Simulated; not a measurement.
**Single-point calculation, with input and output: Bi$_{2}$Te$_{2}$Se**

Bi$_{2}$Te$_{2}$Se (5 atoms in the cell), computed with DFT PBEsol, spin-orbit coupling, plane waves, PAW.

The structure derives from a Materials Project entry.

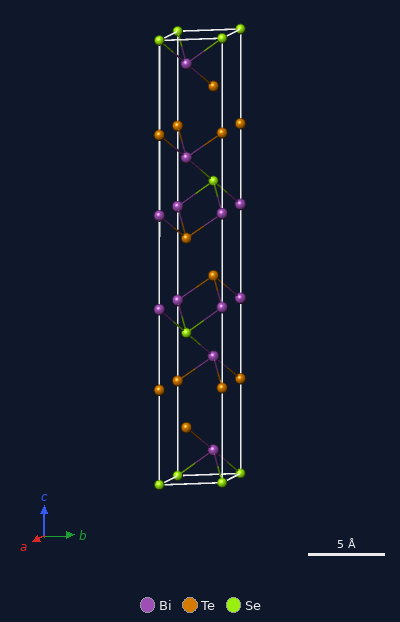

*The structure (ball-and-stick view of the cell 3 times as large as that of the calculation, set on its symmetry axes, seen slightly off an axis).*

Input:
```yaml
crystal:
  lattice:
    - [2.1444179735, 1.2380802943, 9.9501340737]
    - [-2.1444179735, 1.2380802943, 9.9501340737]
    - [0.0, -2.4761605885, 9.9501340737]
  atoms:
    - { symbol: Bi, position: [0.6055837719, 0.6055837719, 0.6055837719] }
    - { symbol: Bi, position: [0.3944162281, 0.3944162281, 0.3944162281] }
    - { symbol: Te, position: [0.2130884016, 0.2130884016, 0.2130884016] }
    - { symbol: Te, position: [0.7869115984, 0.7869115984, 0.7869115984] }
    - { symbol: Se, position: [0.0, 0.0, 0.0] }
basis:
  ecutwfc: 420
kpoints:
  mp_grid: { grid: [9, 9, 9] }
  band_path: { path: [VBM, CBM], npoints: 2 }
hamiltonian:
  xc: pbesol
scf:
  occupations: { method: gaussian, width: 0.1 }
output:
  forces: false
  stress: false
  eigenvalues: true
magnetization:
  noncollinear: true
  spin_orbit: true
checkpoint:
  read: start.run
  write: ck
  compress: false
  write_wavefunctions: false
  write_every: 100000
```

Machine: 4 threads of Intel Xeon @ 2.50GHz (Skylake/Cascade Lake), 189 GiB of memory available, shared host.

Command:
```bash
dft run input.yaml --threads 4 --pin off --max-ram 10240MiB --backend cpu --events-out ev --progress --plain --runs-dir out
```

Output:
```
Warning: checkpoint.read: basis.xc_grid differs: saved 2, current 1 (points along each axis for each point of the dense box; where the key is left out runs that use forces, runs that use the stress, dielectric runs by a finite field, finite-displacement phonons, runs of phonons.displacement_patterns under a GGA or a meta-GGA, phonons by method: dfpt, dielectric runs by the response, runs on support functions, runs on PAW files under a meta-GGA or a hybrid on one, runs at kind: all_electron or under a hybrid on a GGA, runs under a text's formulas of a gradient, and runs on PAW files that evaluate rPW86 or Becke's exchange or LYP's correlation can take a finer level, which can go by the root key accuracy; a number is taken as typed: the saved number, typed, holds this deck to the state's level, where the deck is accepted there); the SCF iterates at this deck's level from the saved density; a trajectory continued from that state goes on on another energy surface; basis.xc_grid: 2, typed and accepted, keeps it on the saved one
Warning: checkpoint.read: basis.fft_grid_basis: the saved state records [[1, -1, 0], [0, 1, 0], [0, -1, 1]]; without it this run's FFT boxes would lie on [[1, 0, -1], [0, 1, -1], [0, 0, 1]]; this run lays them on the saved basis, on which the saved density and orbitals are stored
Engine: dft, x86_64-unknown-linux-gnu
Pseudopotentials: kind: paw_fr
Pseudopotential: Bi, paw_fr, valence charge 15, recommended cutoff 420 eV (normal), Bi.paw#standard-fr
Pseudopotential: Te, paw_fr, valence charge 16, recommended cutoff 420 eV (normal), Te.paw#standard-fr
Pseudopotential: Se, paw_fr, valence charge 16, recommended cutoff 420 eV (normal), Se.paw#standard-fr
Functional definition: PBEsol
  exchange = pbesol_x
  correlation = pbesol_c
non-collinear run that drives no moment, with spin-orbit: no starting moment large enough to seed its density (crystal.atoms[].spin), no starting occupations that ask for one, no magnetisation constraint and no magnetic field, so the semilocal B_xc is pinned to zero
Crystal: 5 atoms, lattice volume = 158.503 Å³
Basis set: ecut = 420 eV, 3105 PW (Γ), FFT grids on a1−a2, a2, −a2+a3
Bands: 94, of which v1, the nominal top of the filled ones, is band 78 counted from 1 (77 counted from 0)
Symmetry: 12 space group operations + 12 with time reversal
Magnetic group: BNS 166.98 (UNI 1328), of the structure as read, at distance tolerance 5.4e-5 Å
k-points: 85 of 729
Projection manifold: j_resolved (fully-relativistic pseudo-atomic orbitals)
Non-local potential: Bi, projectors of the file, l = 0: 2, l = 1: 4, l = 2: 4, l = 3: 4
Non-local potential: Te, projectors of the file, l = 0: 2, l = 1: 4, l = 2: 4, l = 3: 4
Non-local potential: Se, projectors of the file, l = 0: 2, l = 1: 4, l = 2: 6, l = 3: 2
PAW form: soft (Blöchl's): semilocal exchange-correlation on the pseudo side does not see the compensation charge
PAW frozen core: Bi, regenerated for the run's functional, and the local potential with it (the file was generated under x = pbe(κ = 0.804, μ = 0.2195149727645171), c = pbe(β = 0.06672455060314922))
PAW frozen core: Te, regenerated for the run's functional, and the local potential with it (the file was generated under x = pbe(κ = 0.804, μ = 0.2195149727645171), c = pbe(β = 0.06672455060314922))
PAW frozen core: Se, regenerated for the run's functional, and the local potential with it (the file was generated under x = pbe(κ = 0.804, μ = 0.2195149727645171), c = pbe(β = 0.06672455060314922))
PAW one-centre angular grid: Bi, 590 points (default); XC on 64 Gauss nodes
PAW one-centre angular grid: Te, 590 points (default); XC on 64 Gauss nodes
PAW one-centre angular grid: Se, 590 points (default); XC on 96 Gauss nodes
Initial density: read from a saved state, or passed on in memory by an earlier SCF of this step, an earlier step, the calling program or the single point that the run made first
Initial wavefunctions: pseudopotential atomic-orbital guess
Functional: x = pbesol(κ = 0.804, μ = 0.12345679012345678), c = pbesol(β = 0.046)
iter 1 solved again at ethr=7.51e-7 eV; its pass at ethr=3.10e-3 eV (dr2=5.86e-4 eV) is discarded
SCF iter   1: F=—  HF=-43799.611043 eV  |F-HF|=—  |Δ(HF+E_count)|=         —  Δρ=4.98e-6  dr2=3.26e-8  dr2_m=0.00e0 (ungated)  ethr=7.51e-7  |M|=0.00e0 ∫|m|=0.00e0 μB  |m|>n=0.0e0 m-floor=0.0e0 τ_xc=0.0e0  β_m=0.30  ⟨swp⟩=3.8  Hψ=30107  notcnv=0
eigensolver tolerance schedule: the retry pair's looser diagonalisation over-reported the residual by 17945.69 of it (diagonalisation noise at an unbounded share of the residual, at the tolerance the schedule requests for it); recorded, not acted on — ethr = c·dr2/N_el stays at c = 1.0e-1
preconditioner: auto → Resta (q_TF=auto, 2.424 Å⁻¹)  ε∞=4.2  [insulator: Δε(μ)=0.243 eV  Ē_g=8.753 eV  σ=0.100 eV  W_gap=0.91  n_scr=42 (ndim 8)  ℏωp=15.6 eV  f_vac=0.015  D(μ)=0.06/eV (n_scr^D=0)  ε∞_Penn≈4.2]
spin=Noncollinear: Resta preconditioning applied to the charge; magnetization (m_x, m_y, m_z) channels mix plain (no charge-response kernel on spin).
SCF iter   2: F=—  HF=-43799.610928 eV  |F-HF|=—  |Δ(HF+E_count)|=   1.15e-4  Δρ=2.02e-6  dr2=8.21e-9  dr2_m=0.00e0 (ungated)  ethr=4.18e-11  |M|=0.00e0 ∫|m|=0.00e0 μB  |m|>n=0.0e0 m-floor=0.0e0 τ_xc=0.0e0  β_m=0.32  ⟨swp⟩=9.2  Hψ=20888  notcnv=0
SCF iter   3: F=-43799.610928 eV  HF=-43799.610928 eV  |F-HF|=3.21e-9  |Δ(HF+E_count)|=   1.76e-9  Δρ=1.52e-6  dr2=4.65e-9  dr2_m=0.00e0 (ungated)  ethr=1.05e-11  |M|=0.00e0 ∫|m|=0.00e0 μB  |m|>n=0.0e0 m-floor=0.0e0 τ_xc=0.0e0  ⟨swp⟩=1.1  Hψ=8362  notcnv=0
SCF 1 converged in 3 iterations: F = -43799.610928 eV  dr2 = 4.65e-9
  greatest PAW one-centre occupation: 0.999 electrons in one spin orbital (limit 2), on the Se atom at site 4 (counted from 0), in its partial waves of l = 2
NSCF: frozen V_eff on 32 k-points
NSCF: frozen V_eff on 32 k-points
NSCF: frozen V_eff on 32 k-points
NSCF: frozen V_eff on 32 k-points
NSCF: frozen V_eff on 32 k-points
NSCF: frozen V_eff on 1 k-points
NSCF: frozen V_eff on 12 k-points
NSCF: frozen V_eff on 32 k-points
NSCF: frozen V_eff on 18 k-points
NSCF: frozen V_eff on 14 k-points
NSCF: frozen V_eff on 28 k-points
NSCF: frozen V_eff on 21 k-points
NSCF: frozen V_eff on 32 k-points
NSCF: frozen V_eff on 3 k-points
NSCF: frozen V_eff on 16 k-points
NSCF: frozen V_eff on 30 k-points
NSCF: frozen V_eff on 19 k-points
NSCF: frozen V_eff on 14 k-points
NSCF: frozen V_eff on 24 k-points
NSCF: frozen V_eff on 31 k-points
NSCF: frozen V_eff on 12 k-points
NSCF: frozen V_eff on 23 k-points
NSCF: frozen V_eff on 17 k-points
NSCF: frozen V_eff on 10 k-points
NSCF: frozen V_eff on 17 k-points
NSCF: frozen V_eff on 15 k-points
NSCF: frozen V_eff on 4 k-points
NSCF: frozen V_eff on 2 k-points
NSCF: frozen V_eff on 2 k-points
NSCF: frozen V_eff on 3 k-points
SCF converged after 3 iterations
Magnetization: |M| = 0.0000 μB,  M = (+0.0000, +0.0000, +0.0000) μB
Absolute magnetization: 0.0000 μB (∫|m|)
  site 0: m = (+0.0000, +0.0000, +0.0000) μB, |m| = 0.0000 μB  (R = 1.25 Å)
  site 1: m = (+0.0000, +0.0000, +0.0000) μB, |m| = 0.0000 μB  (R = 1.25 Å)
  site 2: m = (+0.0000, +0.0000, +0.0000) μB, |m| = 0.0000 μB  (R = 1.25 Å)
  site 3: m = (+0.0000, +0.0000, +0.0000) μB, |m| = 0.0000 μB  (R = 1.25 Å)
  site 4: m = (+0.0000, +0.0000, +0.0000) μB, |m| = 0.0000 μB  (R = 1.27 Å)
Free energy (F): -43799.610928 eV
Harris-Foulkes:  -43799.610928 eV  (|F-HF|=3.21e-9)
Internal energy: -43799.610603 eV  (E = F + TS)
E sigma→0 (E₀):  -43799.610765 eV
Entropy (-TS):   -0.000324 eV (-0.065 meV/atom)
Fermi energy:    9.176785 eV
--- Per-component energies (eV) ---
  E_band       = -1100.846204
  E_kinetic    = 1087.382293
  E_local      = -8223.017500  (includes V_loc(G=0)·N_el)
  E_nonlocal   = -79.045928
  E_hartree    = 3914.973742
  E_xc         = -653.151357
  E_vxc        = -597.070389  (∫ρ·V_xc dr)
  E_paw        = -32144.852312  (= ΣΔE_a)
  E_vpaw       = -1119.038544  (= ΣTr[D̂ρ^β])
  E_aug_tail   = -0.001755  (compensation charges beyond the density's cutoff)
  E_ewald      = -7703.871123
  E_core_change = 1.973337  (= ΣΔE_core)
  E_smearing   = -0.000324  (= −TS)
  E_closure    = 0.000000  (closes the sum)
  Σ components = -43799.610928   (vs F -43799.610928, Δ=0.00e0)
--- Band table (eV; the first three rows and the last of 85) ---
  k-point 0: bands = ["-38.7778", "-38.7778", "-38.7662", "-38.7662", "-37.8840", "-37.8840", "-37.8796", "-37.8796", "-37.8690", "-37.8690", "-28.2717", "-28.2717", "-28.2696", "-28.2696", "-28.2610", "-28.2610", "-28.2601", "-28.2601", "-26.8041", "-26.8041", "-26.8023", "-26.8023", "-26.8016", "-26.8016", "-26.7978", "-26.7978", "-26.7902", "-26.7902", "-26.7897", "-26.7897", "-15.2915", "-15.2915", "-15.2913", "-15.2913", "-15.2847", "-15.2847", "-15.2825", "-15.2825", "-12.3092", "-12.3092", "-12.3062", "-12.3062", "-12.2962", "-12.2962", "-12.2932", "-12.2932", "-12.2923", "-12.2923", "-12.2880", "-12.2880", "-4.7556", "-4.7556", "-3.4218", "-3.4218", "-2.8757", "-2.8757", "0.4298", "0.4298", "0.5955", "0.5955", "6.4205", "6.4205", "6.4331", "6.4331", "7.3561", "7.3561", "7.4505", "7.4505", "7.4877", "7.4877", "7.8907", "7.8907", "8.1269", "8.1269", "8.6258", "8.6258", "8.6694", "8.6694", "9.3846", "9.3846", "10.0987", "10.0987", "10.1769", "10.1769", "10.7149", "10.7149", "11.8189", "11.8189", "12.2406", "12.2406", "14.7765", "14.7765", "14.8595", "14.8595"]
  k-point 1: bands = ["-38.7778", "-38.7778", "-38.7662", "-38.7662", "-37.8840", "-37.8840", "-37.8796", "-37.8796", "-37.8689", "-37.8689", "-28.2716", "-28.2716", "-28.2696", "-28.2696", "-28.2609", "-28.2609", "-28.2600", "-28.2600", "-26.8041", "-26.8041", "-26.8025", "-26.8025", "-26.8013", "-26.8013", "-26.7979", "-26.7979", "-26.7900", "-26.7900", "-26.7896", "-26.7896", "-15.2911", "-15.2911", "-15.2909", "-15.2909", "-15.2847", "-15.2847", "-15.2826", "-15.2826", "-12.3086", "-12.3086", "-12.3056", "-12.3056", "-12.2969", "-12.2969", "-12.2946", "-12.2946", "-12.2912", "-12.2912", "-12.2874", "-12.2874", "-4.6554", "-4.6554", "-3.3232", "-3.3232", "-2.7994", "-2.7994", "0.3176", "0.3176", "0.5308", "0.5308", "5.9109", "5.9109", "6.1404", "6.1404", "6.8566", "6.8566", "7.1064", "7.1064", "7.5143", "7.5143", "7.7915", "7.7915", "8.0879", "8.0879", "8.3761", "8.3761", "8.5781", "8.5781", "9.8327", "9.8327", "10.0373", "10.0373", "10.8432", "10.8432", "11.3830", "11.3830", "11.8494", "11.8494", "12.0632", "12.0632", "14.1399", "14.1399", "14.5693", "14.5693"]
  k-point 2: bands = ["-38.7778", "-38.7778", "-38.7661", "-38.7661", "-37.8839", "-37.8839", "-37.8796", "-37.8796", "-37.8689", "-37.8689", "-28.2715", "-28.2715", "-28.2697", "-28.2697", "-28.2606", "-28.2606", "-28.2599", "-28.2599", "-26.8039", "-26.8039", "-26.8028", "-26.8028", "-26.8008", "-26.8008", "-26.7981", "-26.7981", "-26.7897", "-26.7897", "-26.7894", "-26.7894", "-15.2902", "-15.2902", "-15.2900", "-15.2900", "-15.2846", "-15.2846", "-15.2830", "-15.2830", "-12.3081", "-12.3081", "-12.3053", "-12.3053", "-12.2978", "-12.2978", "-12.2964", "-12.2964", "-12.2890", "-12.2890", "-12.2855", "-12.2855", "-4.3670", "-4.3670", "-3.0451", "-3.0451", "-2.5853", "-2.5853", "-0.0639", "-0.0639", "0.3366", "0.3366", "5.2202", "5.2202", "5.5085", "5.5085", "5.9221", "5.9221", "6.5358", "6.5358", "6.9513", "6.9513", "7.5786", "7.5786", "7.9415", "7.9415", "8.3798", "8.3798", "8.6324", "8.6324", "9.7743", "9.7743", "10.5850", "10.5850", "11.2423", "11.2423", "11.6444", "11.6444", "12.2269", "12.2269", "12.8798", "12.8798", "13.3433", "13.3433", "14.7613", "14.7613"]
  k-point 84: bands = ["-38.7778", "-38.7778", "-38.7662", "-38.7662", "-37.8840", "-37.8840", "-37.8796", "-37.8796", "-37.8689", "-37.8689", "-28.2716", "-28.2716", "-28.2696", "-28.2696", "-28.2609", "-28.2609", "-28.2600", "-28.2600", "-26.8041", "-26.8041", "-26.8025", "-26.8025", "-26.8013", "-26.8013", "-26.7979", "-26.7979", "-26.7900", "-26.7900", "-26.7896", "-26.7896", "-15.2911", "-15.2911", "-15.2909", "-15.2909", "-15.2847", "-15.2847", "-15.2826", "-15.2826", "-12.3086", "-12.3086", "-12.3055", "-12.3055", "-12.2969", "-12.2969", "-12.2946", "-12.2946", "-12.2912", "-12.2912", "-12.2874", "-12.2874", "-4.6165", "-4.6165", "-3.5936", "-3.5936", "-2.4119", "-2.4119", "-0.3297", "-0.3297", "1.0576", "1.0576", "5.9898", "5.9898", "6.1342", "6.1342", "6.6806", "6.6806", "7.1556", "7.1556", "7.3468", "7.3468", "7.7399", "7.7399", "8.1536", "8.1536", "8.4696", "8.4696", "8.9751", "8.9751", "9.3993", "9.3993", "10.1399", "10.1399", "10.7195", "10.7195", "11.2235", "11.2235", "12.0727", "12.0727", "12.2092", "12.2092", "14.3755", "14.3755", "14.6477", "14.6477"]
```

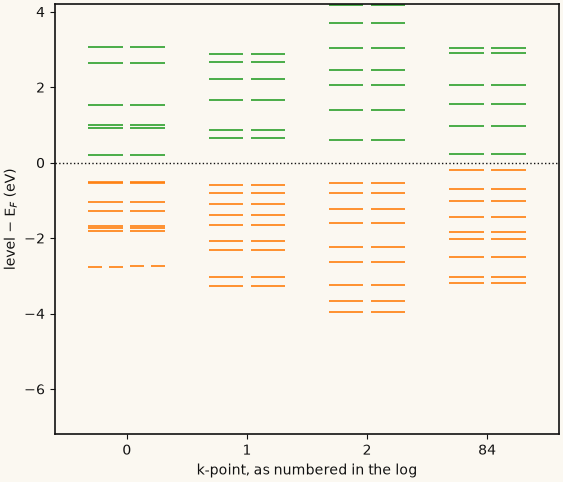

*Kohn–Sham levels near the Fermi level (dotted) at the few k-points that the log prints; levels within 0.02 eV of each other stand side by side.*

Among these points the highest filled and lowest empty levels are 0.41 eV apart; the gap on the full mesh, 0.24 eV, has an edge at a point that isn't printed.

Summary:

| quantity | value |
| --- | --- |
| outcome | converged |
| space group (tolerance 0.01 Å) | R-3m (166) |
| electrons treated | 78 |
| free energy | −43799.6109 eV |
| Fermi energy | 9.177 eV |
| gap on the k-point mesh | 0.24 eV |
| gap on the band path | 0.23 eV |
| net moment of the cell | 0.00 μB |
| integrated absolute moment | 0.00 μB |
| wall time | 9.7 min (CPU time 38 min) |
| peak memory | 2.3 GiB |
